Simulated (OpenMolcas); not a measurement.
**Multiconfigurational calculation, with input and output: Ti³⁺**

System: Ti³⁺, among 6 point charges of −1.3 e at 2.06 Å, octahedron (Oh), whose field is part of the energies.
Method: state-averaged CASSCF, active space 1 electron in the shell 3d, basis ANO-RCC-VDZP, DKH2 scalar Hamiltonian, spin-orbit coupling by RASSI with atomic mean-field integrals (OpenMolcas).

### The input
```
&GATEWAY
Coord
1

Ti 0.0 0.0 0.0
Basis=ANO-RCC-VDZP
Group=XYZ
NoMove
AngMom=0.0 0.0 0.0
AMFI
XField
3 Angstrom 0
2.060000 0.000000 0.000000 -1.300000
0.000000 2.060000 0.000000 -1.300000
0.000000 0.000000 2.060000 -1.300000
&SEWARD
&RASSCF
FileOrb=start.orb
Symmetry=1
Spin=2
nActEl=1 0 0
Inactive=3 6
Ras2=5 0
CIRoot=5 5 1
SDav=5
CIMx=300
Iter=120 100
PrWF=0.3
OrbListing=Nothing
MaxOrb=0
>>> COPY $Project.JobIph JOB001
&RASSI
NrOfJobIphs=1 5
1 2 3 4 5
IphNames
JOB001
EJob
SpinOrbit
DIPRint=1.0
SOCoupling=1000.0
Subsets=2
Property=9
'ANGMOM' 1 'ANGMOM' 2 'ANGMOM' 3 'MLTPL  1' 1 'MLTPL  1' 2 'MLTPL  1' 3
'AMFI' 1 'AMFI' 2 'AMFI' 3
SOProperty=3
'ANGMOM' 1 'ANGMOM' 2 'ANGMOM' 3
```

The file start.orb holds starting orbitals from an earlier step. A driver script formed the levels outside the program, from RASSI's spin-orbit matrix and the active-space energies, averaged over the components of each term or state.

Launched with:
```bash
OMP_NUM_THREADS=1 MOLCAS_MEM=1689 MOLCAS_PROJECT=a pymolcas a.inp > a.log  # once for each step of the input, in one work folder
```

### The program's output (extracts)
```
--- SEWARD ---
Basis set label: TI.ANO-RCC...5S4P2D1F.

      Electronic valence basis set:
      ------------------
      Associated Effective Charge  22.000000 au
      Associated Actual Charge     22.000000 au
      Nuclear Model: Point charge

      Shell  nPrim  nBasis  Cartesian Spherical Contaminant
         s      21       5        X
         p      15       4        X
         d      10       2                 X
         f       6       1                 X
                  Relativistic Douglas-Kroll-Hess integrals:
                    - DKH order of Hamiltonian: 2
                    - DKH order of Properties : 0
                  Atomic mean-field integrals
--- RASSCF ---
Wave function specifications:
      -----------------------------

      Number of closed shell electrons          18
      Number of electrons in active shells       1
      Max number of holes in RAS1 space          0
      Max nr of electrons in RAS3 space          0
      Number of inactive orbitals                9
      Number of active orbitals                  5
      Number of secondary orbitals              20
      Spin quantum number                      0.5
      State symmetry                             1
Orbital specifications:
      -----------------------

      Symmetry species                           1   2
                                                ag  au
      Frozen orbitals                            0   0
      Inactive orbitals                          3   6
      Active orbitals                            5   0
      RAS1 orbitals                              0   0
      RAS2 orbitals                              5   0
      RAS3 orbitals                              0   0
      Secondary orbitals                         7  13
      Deleted orbitals                           0   0
      Number of basis functions                 15  19
      Number of CSFs                             5
      Number of root(s) required                 5
      Iter CI   SX   CI       RASSCF       Energy    max ROT     max BLB   max BLB  Level Ln srch  Step   QN
          iter iter root      energy       change     param      element    value   shift minimum  type update
 Nr of preliminary CI iterations:   1
        1   1    5    0  -857.01392620    0.00E+00  -2.05E-01*   5  11 2 -2.33E-01*  0.36   0.00    SX    NO
        2   1    5    0  -857.09077426   -7.68E-02* -2.34E-02    6  12 2  5.20E-02*  0.46   0.00    SX    NO
        3   1    4    0  -857.09258687   -1.81E-03*  8.29E-03    6  12 2  6.08E-03*  0.46   0.00    SX    NO
        4   1    4    0  -857.09269592   -1.09E-04* -2.03E-03    4  10 2  2.23E-03*  0.46   0.00    SX    NO
        5   1    4    0  -857.09270389   -7.98E-06* -8.52E-04    4  10 2  5.45E-04*  0.46   1.38    QN   YES
        6   1    3    0  -857.09270455   -6.61E-07* -1.49E-05    4   7 2 -2.39E-05   0.46   1.01    QN   YES
        7   1    3    0  -857.09270456   -6.69E-10  -3.89E-06    4   7 2 -6.33E-06   0.46   1.31    QN   YES
      Convergence after  7 iterations
        8   1    3    0  -857.09270456   -4.57E-11  -3.89E-06    5   8 2 -1.98E-07   0.46   1.31    QN   YES
      Natural orbitals and occupation numbers for root  1
      sym 1:   1.000000   0.000000   0.000000   0.000000   0.000000
      Natural orbitals and occupation numbers for root  2
      sym 1:   0.000000   1.000000   0.000000  -0.000000   0.000000
      Natural orbitals and occupation numbers for root  3
      sym 1:   0.000000  -0.000000   0.000000   1.000000   0.000000
::    RASSCF root number  1 Total energy:   -857.10046983
::    RASSCF root number  2 Total energy:   -857.10046983
::    RASSCF root number  3 Total energy:   -857.10046983
::    RASSCF root number  4 Total energy:   -857.08105665
::    RASSCF root number  5 Total energy:   -857.08105665
--- RASSI ---
SPIN-FREE ENERGIES:
  (Shifted by EMIN (a.u.) =       -857.1004698277)

 SF State       Relative EMIN(au)   Rel lowest level(eV)    D:o, cm**(-1)      L_eff

     1             0.0000000000        0.0000000000              0.0000         2.0
     2             0.0000000000        0.0000000000              0.0000         2.0
     3             0.0000000000        0.0000000000              0.0000         2.0
     4             0.0194131817        0.5282595842           4260.7009         2.0
     5             0.0194131817        0.5282595842           4260.7009         2.0
     Dipole printing threshold changed to   1.00000000E+00
Eigenvalues of complex Hamiltonian:
   -----------------------------------
  (Shifted by EMIN (a.u.) =       -857.1004698277)

 SO State       Relative EMIN(au)   Rel lowest level(eV)    D:o, cm**(-1)     J-value

     1            -0.0003726390        0.0000000000              0.0000         1.7
     2            -0.0003726390        0.0000000000              0.0000         1.6
     3            -0.0003726390        0.0000000000              0.0000         1.4
     4            -0.0003726390        0.0000000000              0.0000         1.3
     5             0.0006727426        0.0284462845            229.4348         2.0
     6             0.0006727426        0.0284462845            229.4348         2.0
     7             0.0194494494        0.5393865039           4350.4455         2.1
     8             0.0194494494        0.5393865039           4350.4455         2.1
     9             0.0194494494        0.5393865039           4350.4455         1.2
    10             0.0194494494        0.5393865039           4350.4455         1.2
Weights of the five most important spin-orbit-free states for each spin-orbit state.

 SO State  Total energy (au)           Spin-free states, spin, and weights
 -------------------------------------------------------------------------------------------------------
    1        -0.000373       3 0.5  0.6654    2 0.5  0.1665    1 0.5  0.1662    5 0.5  0.0014    4 0.5  0.0005
    2        -0.000373       2 0.5  0.5242    1 0.5  0.2568    3 0.5  0.2172    5 0.5  0.0011    4 0.5  0.0007
    3        -0.000373       3 0.5  0.4483    1 0.5  0.4081    2 0.5  0.1418    4 0.5  0.0011    5 0.5  0.0007
    4        -0.000373       1 0.5  0.4998    2 0.5  0.4984    4 0.5  0.0014    5 0.5  0.0005    3 0.5  0.0000
    5         0.000673       1 0.5  0.3333    3 0.5  0.3333    2 0.5  0.3333    4 0.5  0.0000    5 0.5  0.0000
    6         0.000673       1 0.5  0.3333    3 0.5  0.3333    2 0.5  0.3333    4 0.5  0.0000    5 0.5  0.0000
    7         0.019449       5 0.5  0.9982    3 0.5  0.0009    2 0.5  0.0009    1 0.5  0.0000    4 0.5  0.0000
    8         0.019449       5 0.5  0.9982    3 0.5  0.0009    2 0.5  0.0009    1 0.5  0.0000    4 0.5  0.0000
    9         0.019449       4 0.5  0.9982    1 0.5  0.0012    2 0.5  0.0003    3 0.5  0.0003    5 0.5  0.0000
   10         0.019449       4 0.5  0.9982    1 0.5  0.0012    2 0.5  0.0003    3 0.5  0.0003    5 0.5  0.0000
 -------------------------------------------------------------------------------------------------------
```

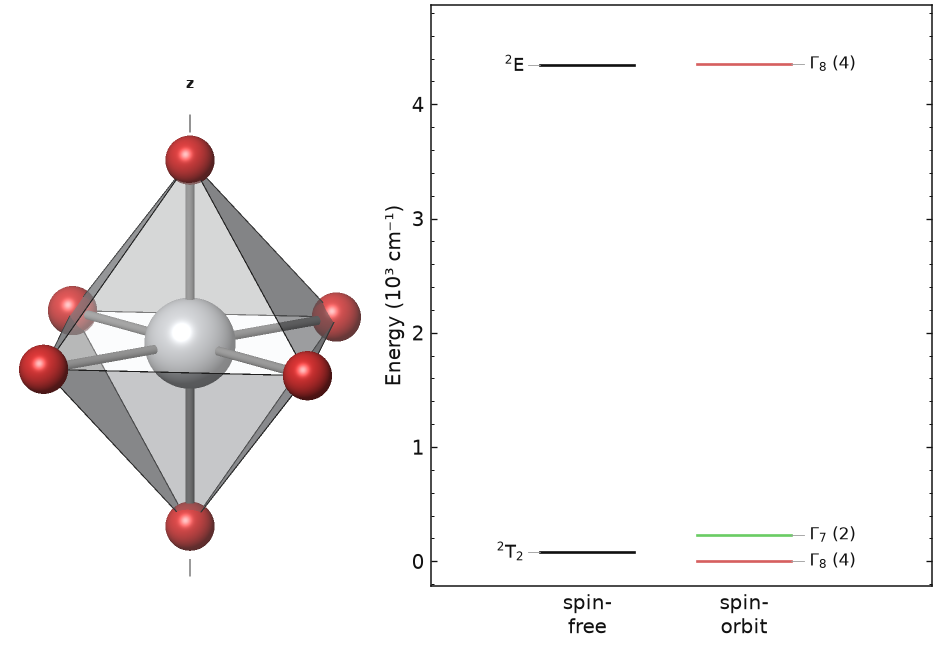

Fig. 1: Ti³⁺ (3d) among 6 point charges of −1.3 e at 2.06 Å, arranged as: octahedron (Oh), with its levels. Labels give the representation in O, Td, D4 or D3 as the site allows (double group for half-integer spin) where it could be assigned and, in brackets, the degeneracy; spin-free states, where drawn, share the zero of the spin-orbit levels. The ground level is Γ₈, 4-fold degenerate, 100 % from states of spin multiplicity 2. The next level lies at 229 cm⁻¹ (Γ₇). The lowest spin-free state is ²T₂, from the free-ion D term; of the same spin there follows at 4,260 cm⁻¹ (²E) above it. A ligand-field fit to the spin-free states gives |10Dq| = 4,260 cm⁻¹.

### Results in brief

- outcome: converged
- energy of the lowest spin-free term: −857.10047 hartree
- energy of the lowest spin-orbit level: −857.10084 hartree
- largest spread among components of a term: 0.0 cm⁻¹
- hardware: 1 thread of Intel Xeon (Sapphire Rapids), 10 GiB of memory available, shared host
- wall time: 1.5 s

### Notes

Limits: point charges lack covalency, field too small at true ligand charges.
